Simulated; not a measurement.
Geometry relaxation of Ti2O3

System: Ti2O3, multiplicity 3.
Method: UKS PBE-D4/def2-SVP.

The geometry: PBE-D4/def2-SVP start. Figures and captions count atoms from 1; the log counts them from 0 in places.

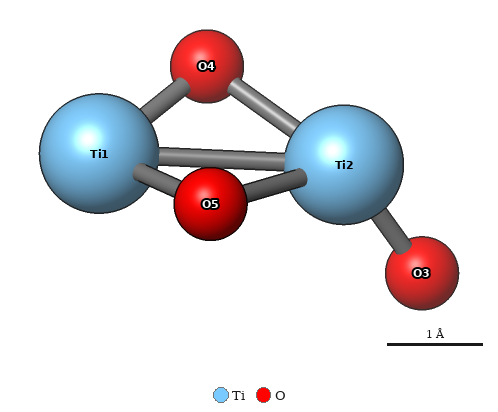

Fig. 1: The starting structure (ball-and-stick view, seen at a tilt; atoms are numbered from 1 in the order of the input). Sticks mark near contacts. Bond lengths as drawn: O–Ti 1.62 to 1.95 Å and Ti–Ti 2.58 Å.

The input
```yaml
crystal:
  periodic: [false, false, false]
  atoms:
    - {symbol: Ti, position_ang: [0.842879, -1.448734, 0.049779]}
    - {symbol: Ti, position_ang: [-0.257228, 0.882662, -0.081366]}
    - {symbol: O, position_ang: [-1.829559, 1.168191, 0.189600]}
    - {symbol: O, position_ang: [0.869857, -0.115301, 1.153861]}
    - {symbol: O, position_ang: [0.374050, -0.486818, -1.311874]}
basis:
  gaussian: {orbitals: def2-SVP}
magnetization: {spin_polarized: true, initial_magnetization: 2}
hamiltonian: {xc: pbe, dispersion: d4}
scf: {lower_state_search: "off"}
output: {orbitals: {seedname: orbitals}}
relax: {f_tol: 0.02, max_steps: 100}
```

Launched with:
```bash
dft run in.yaml --threads 4 --pin off --events-out ev --progress --plain --max-ram 4787MiB
```

Log
```
Functional definition: PBE
  name "PBE"
  cite "Perdew, Burke & Ernzerhof, Phys. Rev. Lett. 77, 3865 (1996) doi:10.1103/PhysRevLett.77.3865"
  parent pbe
  parameter kappa = 0.804
  parameter beta = 0.06672455060314922
  exchange = pbe_x(kappa = kappa, mu = beta*pi^2/3)
  correlation = pbe_c(beta = beta)
these checks for a lower state are left out or cut short: stability, starts, cluster_reference, orbital_swaps, neighbouring_geometries, increment
1189 factors; their error is unknown
mean field evaluation 1: about -52322.6801 eV, gradient 7.9e1 eV
mean field evaluation 2: about -51440.6854 eV, gradient 3.6e2 eV
mean field evaluation 4: about -52288.4129 eV, gradient 1.0e2 eV
mean field evaluation 8: about -52347.2169 eV, gradient 2.5e-1 eV
mean field evaluation 16: about -52347.5968 eV, gradient 3.9e-4 eV
mean field -52347.59684694 eV, -1923.7387016494 hartree, gradient 2.8e-6 eV, S^2 2.008547; 0 other end points of the search recorded, 0 dependent functions left out
the calculation of the forces begins
reference -52347.59691522 eV, -1923.7387041589 hartree; 35, 33 occupied and 69, 71 virtual orbitals, 1189 factors
relax step   1: F+E_penalty+E_count = -52347.76477236 eV  Δ(F+E_penalty+E_count) = +0.000e0 eV  max|allowed force component| = 1.242e0 eV/Å  Δτ_max = 0.0000 Å  (89 SCF iters, accepted)
these checks for a lower state are left out or cut short: stability, starts, cluster_reference, orbital_swaps, neighbouring_geometries, increment
1189 factors; their error is unknown
mean field -52347.64026191 eV, -1923.7402971203 hartree, gradient 2.6e-6 eV, S^2 2.008812; 0 other end points of the search recorded, 0 dependent functions left out
the calculation of the forces begins
reference -52347.64032938 eV, -1923.7402995998 hartree; 35, 33 occupied and 69, 71 virtual orbitals, 1189 factors
relax step   2: F+E_penalty+E_count = -52347.80789917 eV  Δ(F+E_penalty+E_count) = -4.313e-2 eV  max|allowed force component| = 4.732e-1 eV/Å  Δτ_max = 0.0530 Å  (40 SCF iters, accepted)
these checks for a lower state are left out or cut short: stability, starts, cluster_reference, orbital_swaps, neighbouring_geometries, increment
1189 factors; their error is unknown
mean field evaluation 32: about -52347.5552 eV, gradient 3.2e0 eV
mean field -52347.65344363 eV, -1923.7407815395 hartree, gradient 2.0e-6 eV, S^2 2.009069; 0 other end points of the search recorded, 0 dependent functions left out
the calculation of the forces begins
reference -52347.65351102 eV, -1923.7407840159 hartree; 35, 33 occupied and 69, 71 virtual orbitals, 1189 factors
relax step   3: F+E_penalty+E_count = -52347.82192346 eV  Δ(F+E_penalty+E_count) = -1.402e-2 eV  max|allowed force component| = 2.447e-1 eV/Å  Δτ_max = 0.0541 Å  (37 SCF iters, accepted)
these checks for a lower state are left out or cut short: stability, starts, cluster_reference, orbital_swaps, neighbouring_geometries, increment
1189 factors; their error is unknown
mean field -52347.66003740 eV, -1923.7410238561 hartree, gradient 2.3e-6 eV, S^2 2.008724; 0 other end points of the search recorded, 0 dependent functions left out
the calculation of the forces begins
reference -52347.66010431 eV, -1923.7410263151 hartree; 35, 33 occupied and 69, 71 virtual orbitals, 1189 factors
relax step   4: F+E_penalty+E_count = -52347.82993421 eV  Δ(F+E_penalty+E_count) = -8.011e-3 eV  max|allowed force component| = 1.650e-1 eV/Å  Δτ_max = 0.0463 Å  (38 SCF iters, accepted)
these checks for a lower state are left out or cut short: stability, starts, cluster_reference, orbital_swaps, neighbouring_geometries, increment
1189 factors; their error is unknown
mean field -52347.66104141 eV, -1923.7410607529 hartree, gradient 1.6e-6 eV, S^2 2.008674; 0 other end points of the search recorded, 0 dependent functions left out
the calculation of the forces begins
reference -52347.66110850 eV, -1923.7410632181 hartree; 35, 33 occupied and 69, 71 virtual orbitals, 1189 factors
relax step   5: F+E_penalty+E_count = -52347.83120811 eV  Δ(F+E_penalty+E_count) = -1.274e-3 eV  max|allowed force component| = 3.524e-2 eV/Å  Δτ_max = 0.0187 Å  (37 SCF iters, accepted)
these checks for a lower state are left out or cut short: stability, starts, cluster_reference, orbital_swaps, neighbouring_geometries, increment
1189 factors; their error is unknown
mean field -52347.66116753 eV, -1923.7410653875 hartree, gradient 6.6e-6 eV, S^2 2.008671; 0 other end points of the search recorded, 0 dependent functions left out
the calculation of the forces begins
reference -52347.66123464 eV, -1923.7410678539 hartree; 35, 33 occupied and 69, 71 virtual orbitals, 1189 factors
relax step   6: F+E_penalty+E_count = -52347.83125666 eV  Δ(F+E_penalty+E_count) = -4.855e-5 eV  max|allowed force component| = 2.182e-3 eV/Å  Δτ_max = 0.0015 Å  (22 SCF iters, accepted)
```

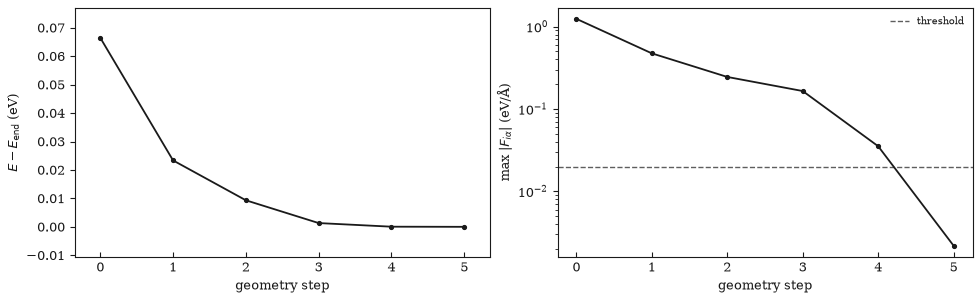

Fig. 2: Progress of the relaxation, step by step (the first geometry is step 0 here and step 1 in the log).

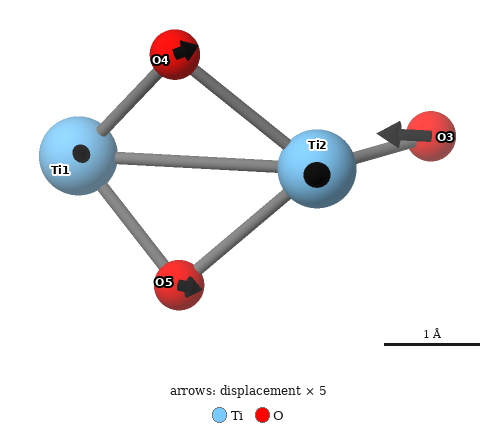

Fig. 3: The starting structure with the displacements as black arrows, magnified 5 times (ball-and-stick view, seen at a tilt). The two geometries are laid on each other by the best rigid fit. The largest move after the best rigid fit is that of O3, 0.12 Å. By element the largest moves are O 0.12 Å, Ti 0.09 Å. Distances before and after: Ti1–O4 1.731 → 1.771 Å, Ti2–O4 1.947 → 1.925 Å, Ti1–Ti2 2.581 → 2.599 Å. Among the angles that change: Ti1–Ti2–O3 124.3° → 115.7°, O3–Ti2–O4 123.1° → 115.9°, O4–Ti2–O5 81.5° → 83.9°. The energy falls by 0.066 eV in 5 geometry steps. The largest force component goes from 1.2 to 0.0022 eV/Å. (Atoms are counted from 1 in the order of the input.)

```
Total energy: -52347.83132377 eV, -1923.7473185141 hartree
Atom 0 at     0.806366    -1.458652     0.058533 Å, force    -0.000387     0.000795    -0.000411 eV/Å
Atom 1 at    -0.188978     0.937206    -0.103605 Å, force    -0.000081    -0.002182     0.000620 eV/Å
Atom 2 at    -1.777414     1.061481     0.196127 Å, force    -0.000197     0.000822    -0.000098 eV/Å
Atom 3 at     0.830214    -0.081685     1.172224 Å, force     0.000048     0.000426    -0.001002 eV/Å
Atom 4 at     0.329811    -0.458350    -1.323279 Å, force     0.000617     0.000139     0.000891 eV/Å
Dipole moment:     0.799525    -0.101560    -0.144958 e Å
Checks for a lower state left out: stability, starts, cluster_reference, orbital_swaps, neighbouring_geometries, increment
```

Trajectory as extended XYZ (Å, eV, eV/Å), 6 frames, from step=1 to step=6
```
5
Properties=species:S:1:pos:R:3:forces:R:3 step=1 energy=-52347.76477
Ti    0.8429   -1.4487    0.0498    0.3789  -1.2423   0.1088
Ti   -0.2572    0.8827   -0.0814    0.2960   0.5199  -0.1373
O    -1.8296    1.1682    0.1896   -0.1670  -0.1632   0.0599
O     0.8699   -0.1153    1.1539   -0.1240   0.5440   0.6414
O     0.3740   -0.4868   -1.3119   -0.3840   0.3415  -0.6727
5
Properties=species:S:1:pos:R:3:forces:R:3 step=2 energy=-52347.80790
Ti    0.8948   -1.4525    0.0399    0.0727  -0.4732   0.0554
Ti   -0.2393    0.9092   -0.0892    0.0964   0.0483  -0.0251
O    -1.8175    1.1656    0.1879    0.0497  -0.1229   0.0095
O     0.8308   -0.1236    1.1747   -0.0807   0.2983   0.1303
O     0.3311   -0.4987   -1.3133   -0.1381   0.2495  -0.1702
5
Properties=species:S:1:pos:R:3:forces:R:3 step=3 energy=-52347.82192
Ti    0.8445   -1.4681    0.0524   -0.0433   0.1594  -0.0169
Ti   -0.2194    0.9331   -0.0969    0.1717  -0.2447   0.0040
O    -1.8058    1.1135    0.1938    0.0953  -0.0647  -0.0093
O     0.8395   -0.1019    1.1670   -0.1155   0.0742  -0.0037
O     0.3412   -0.4765   -1.3163   -0.1082   0.0758   0.0259
5
Properties=species:S:1:pos:R:3:forces:R:3 step=4 energy=-52347.82993
Ti    0.8241   -1.4603    0.0553   -0.0185  -0.0439   0.0089
Ti   -0.1917    0.9403   -0.1036   -0.1561  -0.0505   0.0403
O    -1.7828    1.0734    0.1955    0.1650  -0.0112  -0.0319
O     0.8243   -0.0892    1.1689    0.0194   0.0649   0.0647
O     0.3261   -0.4642   -1.3161   -0.0098   0.0407  -0.0820
5
Properties=species:S:1:pos:R:3:forces:R:3 step=5 energy=-52347.83121
Ti    0.8058   -1.4593    0.0588   -0.0012   0.0095  -0.0019
Ti   -0.1889    0.9385   -0.1039    0.0352  -0.0120  -0.0047
O    -1.7766    1.0602    0.1962   -0.0344   0.0057   0.0059
O     0.8298   -0.0815    1.1709    0.0034   0.0014   0.0167
O     0.3299   -0.4578   -1.3220   -0.0030  -0.0046  -0.0160
5
Properties=species:S:1:pos:R:3:forces:R:3 step=6 energy=-52347.83126
Ti    0.8064   -1.4587    0.0585   -0.0004   0.0008  -0.0004
Ti   -0.1890    0.9372   -0.1036   -0.0001  -0.0022   0.0006
O    -1.7774    1.0615    0.1961   -0.0002   0.0008  -0.0001
O     0.8302   -0.0817    1.1722    0.0000   0.0004  -0.0010
O     0.3298   -0.4583   -1.3233    0.0006   0.0001   0.0009
```

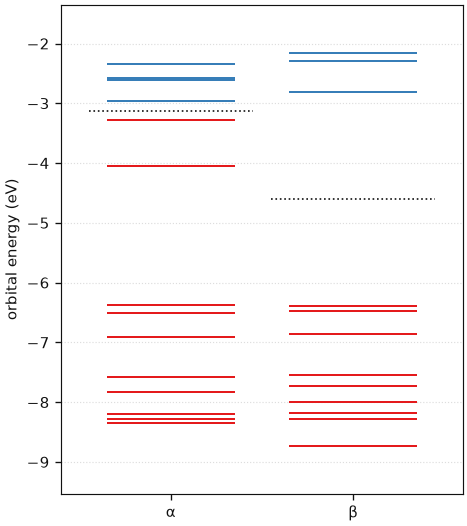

Fig. 4: Orbital energies near the frontier for α and β spins; the dotted line parts filled from empty levels, and levels within 0.02 eV of each other stand side by side. α: highest filled −3.28 eV, lowest empty −2.96 eV, 0.32 eV apart; β: highest filled −6.38 eV, lowest empty −2.80 eV, 3.58 eV apart.

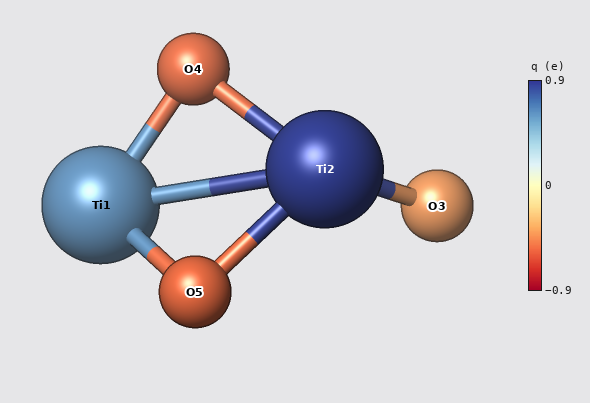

Fig. 5: Mulliken charges, as the colour of each atom (ball-and-stick view, seen at a tilt; atoms are numbered from 1 in the order of the input; Mulliken charges depend strongly on the basis). By element: Ti +0.62 to +0.86 and O −0.53 to −0.41 e.

Results in brief

- outcome: converged
- total energy: −52347.8313 eV
- mean-field energy: −52347.6612 eV
- dispersion energy: −0.1701 eV
- ⟨S²⟩: 2.009
- HOMO (either spin): −3.28 eV
- LUMO (either spin): −2.96 eV
- largest force (length of the vector) at the end: 0.002 eV/Å
- dipole moment: 3.93 D
- hardware: 4 threads of Intel Xeon @ 2.50GHz, 31 GiB of memory available, shared host
- wall time: 16 s (CPU time 56 s)
- peak memory: 0.39 GiB
